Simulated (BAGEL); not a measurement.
**C3H6O (SMILES CC1CO1): HF/3-21G (density fitting with qzvpp-jkfit)**

Aim: the energy change on altering one bond length of C3H6O at HF/3-21G (density fitting with qzvpp-jkfit), from 2 runs. 

The results are computed with BAGEL 1.2.2.

2 further runs of the same task are left out: 1 that didn't finish, 1 set aside as unsound or not needed. Runs told in other sessions of the task aren't counted.

**The experiment to reproduce.**

From NIST CCCBDB, for the gas: dipole moment 2.01 D.

The runs below are set against these values where they give the same quantity.

**1. The molecule**

The species is C3H6O (10 atoms), meant as a singlet with charge 0. SMILES: `CC1CO1`. The coordinates come from a PBE0-D4/def2-TZVP relaxation.

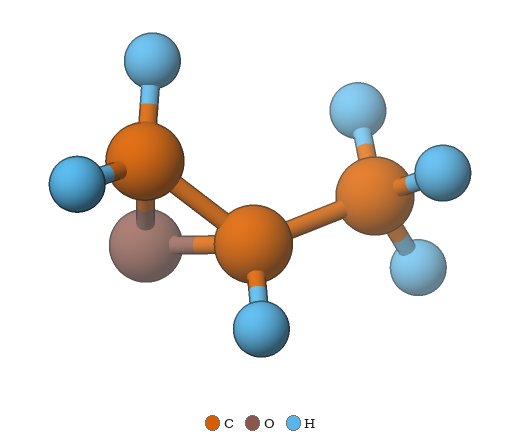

The structure, seen from a chosen angle (carbon orange, oxygen brown, hydrogen blue).

**2. The energy at HF/3-21G (density fitting with qzvpp-jkfit)**

Input file job.json:

```json
{ "bagel": [

{
  "title": "molecule",
  "basis": "3-21g",
  "df_basis": "qzvpp-jkfit",
  "angstrom": true,
  "geometry": [
    { "atom": "C", "xyz": [    0.210800,    0.403200,   -1.162600 ] },
    { "atom": "C", "xyz": [    0.448800,   -0.233800,    0.169000 ] },
    { "atom": "C", "xyz": [   -0.546800,   -0.202400,    1.234900 ] },
    { "atom": "O", "xyz": [   -0.330600,   -1.380700,    0.475800 ] },
    { "atom": "H", "xyz": [   -0.858600,    0.462700,   -1.372600 ] },
    { "atom": "H", "xyz": [    0.629100,    1.412900,   -1.185300 ] },
    { "atom": "H", "xyz": [    0.685000,   -0.176600,   -1.958300 ] },
    { "atom": "H", "xyz": [    1.492600,   -0.328400,    0.468200 ] },
    { "atom": "H", "xyz": [   -1.496300,    0.297800,    1.056000 ] },
    { "atom": "H", "xyz": [   -0.234000,   -0.254600,    2.274900 ] }
  ]
},
{ "title": "hf" },
{ "title": "print", "file": "orbitals.molden", "orbitals": true }

]}
```

Command:

```
$ BAGEL_NUM_THREADS=1 BAGEL job.json > job.out
```

The log of the run:

```text
* using 1 threads per process

  ===============================================================
  ===============================================================

  *** Geometry ***

  { "atom" : "C", "xyz" : [      0.398354,      0.761938,     -2.196996 ] },
  { "atom" : "C", "xyz" : [      0.848109,     -0.441818,      0.319364 ] },
  { "atom" : "C", "xyz" : [     -1.033302,     -0.382481,      2.333623 ] },
  { "atom" : "O", "xyz" : [     -0.624743,     -2.609145,      0.899132 ] },
  { "atom" : "H", "xyz" : [     -1.622519,      0.874376,     -2.593838 ] },
  { "atom" : "H", "xyz" : [      1.188827,      2.669994,     -2.239892 ] },
  { "atom" : "H", "xyz" : [      1.294462,     -0.333726,     -3.700651 ] },
  { "atom" : "H", "xyz" : [      2.820605,     -0.620586,      0.884770 ] },
  { "atom" : "H", "xyz" : [     -2.827597,      0.562760,      1.995551 ] },
  { "atom" : "H", "xyz" : [     -0.442196,     -0.481124,      4.298938 ] },

  Number of auxiliary basis functions:      410

  Since a DF basis is specified, we compute 2- and 3-index integrals:
    o Being stored without compression. Storage requirement is 0.008 GB

  Number of basis functions:       48
  Number of electrons      :       32

    * METHOD: MOLECULE                             0.26

  *** RHF ***

  === Nuclear Repulsion ===
   125.3914820886

      * DIIS with orbital gradients will be used.

  === RHF iteration (3-21g) ===
      0       -190.73025646          0.02185334           0.04
      1       -190.80150339          0.01182371           0.04
      2       -190.82233211          0.00239899           0.04
      3       -190.82359566          0.00046858           0.04
      4       -190.82365387          0.00011626           0.04
      5       -190.82366097          0.00002389           0.04
      6       -190.82366126          0.00000866           0.04
      7       -190.82366129          0.00000251           0.04
      8       -190.82366129          0.00000058           0.04
      9       -190.82366129          0.00000022           0.04
     10       -190.82366129          0.00000007           0.04
     11       -190.82366129          0.00000002           0.04
     12       -190.82366129          0.00000001           0.04
    * SCF iteration converged.

    * Permanent dipole moment:
           (   -0.243166,    -0.980464,    -0.095143) a.u.

    * METHOD: HF                                   0.61

    * METHOD: PRINT                                0.01

  ===============================================================
```

It took 1.2 s on 1 thread of Intel Xeon Platinum 8259CL at 2.50GHz (Skylake/Cascade Lake), shared host; peak memory 0.081 GiB.

**3. The distorted shape at the same level**

Input file job.json:

```json
{ "bagel" : [

{
  "title" : "molecule",
  "basis" : "3-21g",
  "df_basis" : "qzvpp-jkfit",
  "angstrom" : "true",
  "geometry" : [
    { "atom" : "C", "xyz" : [   -0.624233,    0.478879,   -1.401958 ] },
    { "atom" : "C", "xyz" : [   -0.386233,   -0.158121,   -0.070358 ] },
    { "atom" : "C", "xyz" : [   -1.381833,   -0.126721,    0.995542 ] },
    { "atom" : "O", "xyz" : [   -1.165633,   -1.305021,    0.236442 ] },
    { "atom" : "H", "xyz" : [   -1.693633,    0.538379,   -1.611958 ] },
    { "atom" : "H", "xyz" : [   -0.205933,    1.488579,   -1.424658 ] },
    { "atom" : "H", "xyz" : [   -0.150033,   -0.100921,   -2.197658 ] },
    { "atom" : "H", "xyz" : [    1.492600,   -0.328400,    0.468200 ] },
    { "atom" : "H", "xyz" : [   -2.331333,    0.373479,    0.816642 ] },
    { "atom" : "H", "xyz" : [   -1.069033,   -0.178921,    2.035542 ] }
  ]
},
{ "title" : "hf" },
{ "title" : "print", "file" : "orbitals.molden", "orbitals" : "true" }

]}
```

Command:

```
$ BAGEL_NUM_THREADS=1 BAGEL job.json > job.out
```

The log of the run:

```text
* using 1 threads per process

  ===============================================================
  ===============================================================

  *** Geometry ***

  { "atom" : "C", "xyz" : [     -1.179629,      0.904950,     -2.649317 ] },
  { "atom" : "C", "xyz" : [     -0.729875,     -0.298805,     -0.132957 ] },
  { "atom" : "C", "xyz" : [     -2.611286,     -0.239468,      1.881302 ] },
  { "atom" : "O", "xyz" : [     -2.202727,     -2.466132,      0.446811 ] },
  { "atom" : "H", "xyz" : [     -3.200503,      1.017389,     -3.046159 ] },
  { "atom" : "H", "xyz" : [     -0.389157,      2.813007,     -2.692213 ] },
  { "atom" : "H", "xyz" : [     -0.283521,     -0.190713,     -4.152972 ] },
  { "atom" : "H", "xyz" : [      2.820605,     -0.620586,      0.884770 ] },
  { "atom" : "H", "xyz" : [     -4.405581,      0.705773,      1.543230 ] },
  { "atom" : "H", "xyz" : [     -2.020180,     -0.338112,      3.846617 ] },

  Number of auxiliary basis functions:      410

  Since a DF basis is specified, we compute 2- and 3-index integrals:
    o Being stored without compression. Storage requirement is 0.008 GB

  Number of basis functions:       48
  Number of electrons      :       32

    * METHOD: MOLECULE                             0.16

  *** RHF ***

  === Nuclear Repulsion ===
   122.6599001131

      * DIIS with orbital gradients will be used.

  === RHF iteration (3-21g) ===
      0       -190.57857762          0.02181889           0.02
      1       -190.64820740          0.01337373           0.02
      2       -190.67464712          0.00261839           0.03
      3       -190.67649879          0.00062717           0.03
      4       -190.67663717          0.00022784           0.03
      5       -190.67666593          0.00006506           0.03
      6       -190.67666799          0.00002899           0.03
      7       -190.67666826          0.00000748           0.03
      8       -190.67666829          0.00000306           0.03
      9       -190.67666829          0.00000130           0.03
     10       -190.67666829          0.00000039           0.03
     11       -190.67666829          0.00000019           0.03
     12       -190.67666829          0.00000006           0.03
     13       -190.67666829          0.00000002           0.02
     14       -190.67666829          0.00000001           0.03
    * SCF iteration converged.

    * Permanent dipole moment:
           (    0.285098,    -1.016409,     0.042832) a.u.

    * METHOD: HF                                   0.48

    * METHOD: PRINT                                0.01

  ===============================================================
```

Run time: 1 s. Hardware: 1 thread of Intel Xeon Platinum 8259CL at 2.50GHz (Skylake/Cascade Lake), shared host; peak memory 0.08 GiB.

**4. Summary of results**

At HF/3-21G (density fitting with qzvpp-jkfit):

```
                                                         quantity          value
                                        first shape: total energy  -190.82366 Eh
                                       first shape: dipole moment         2.58 D
                                         first shape: HOMO energy      -11.63 eV
                                         first shape: LUMO energy        7.48 eV
                                       first shape: HOMO–LUMO gap       19.12 eV
                                    distorted shape: total energy  -190.67667 Eh
                                   distorted shape: dipole moment         2.69 D
                                     distorted shape: HOMO energy       -9.90 eV
                                     distorted shape: LUMO energy        2.52 eV
                                   distorted shape: HOMO–LUMO gap       12.41 eV
energy change with the C2–H8 bond stretched from 1.090 to 1.962 Å       4.000 eV
```

In words: With the C2–H8 bond stretched from 1.090 to 1.962 Å the energy rises by 4.00 eV (386 kJ/mol). The first shape isn't relaxed at this level, so the change isn't measured from a minimum. A restricted reference can't describe the breaking bond well at this length. The measured dipole moment is 2.01 D (NIST CCCBDB); the computed value is 0.57 D (28 %) too high.
